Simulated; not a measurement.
# Paramagnetic NMR shifts of LiMnPO₄ against temperature

LiMnPO₄, triclinic, space group P1̄ (No. 2). Its Mn ions each carry a spin of 5/2, and some of their spin density reaches the other nuclei. That density was computed with r²SCAN, relaxed atoms and all moments parallel, and scaled down to the polarisation that a field gives above the ordering temperature, as S(S + 1)/(T − θ), with θ set to zero, which leaves the size of the shifts rough.

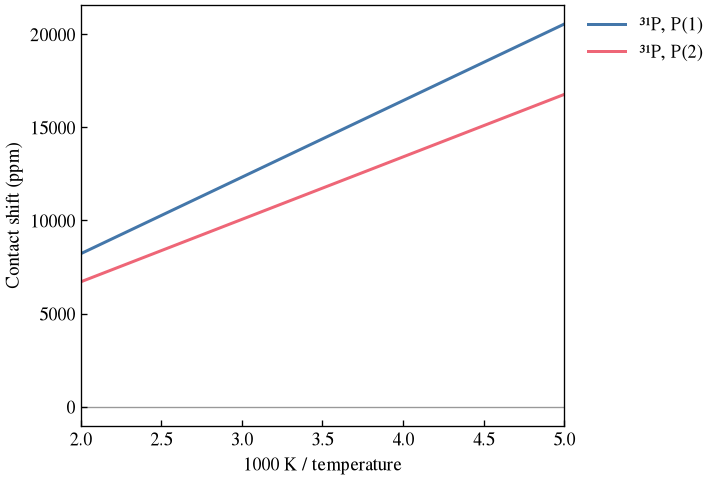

Of the nuclei drawn, P(1) shifts most, from 18700 ppm at 220 K to 8560 ppm at 480 K. Nearest Mn atoms: one at 2.92 Å from P(1); one at 2.91 Å from P(2). Against 1/T the curves are straight lines through the origin, as θ = 0 makes them obey Curie's law; couplings between the moments would shift them. Li and O are not drawn. Ordinary chemical shifts hardly change with temperature, so such a plot tells the two apart. Orbital shifts and those from an anisotropic g aren't included. NMR of LiMnPO₄ has been measured on another structure (Pnma).

The run (SCF and fields at the nuclei, r2SCAN, spin-polarised, LiMnPO4, 28 atoms, k-mesh 4×4×3, cutoff 500 eV) took 2.3 min on 4 threads of Arm Neoverse V2, shared host.
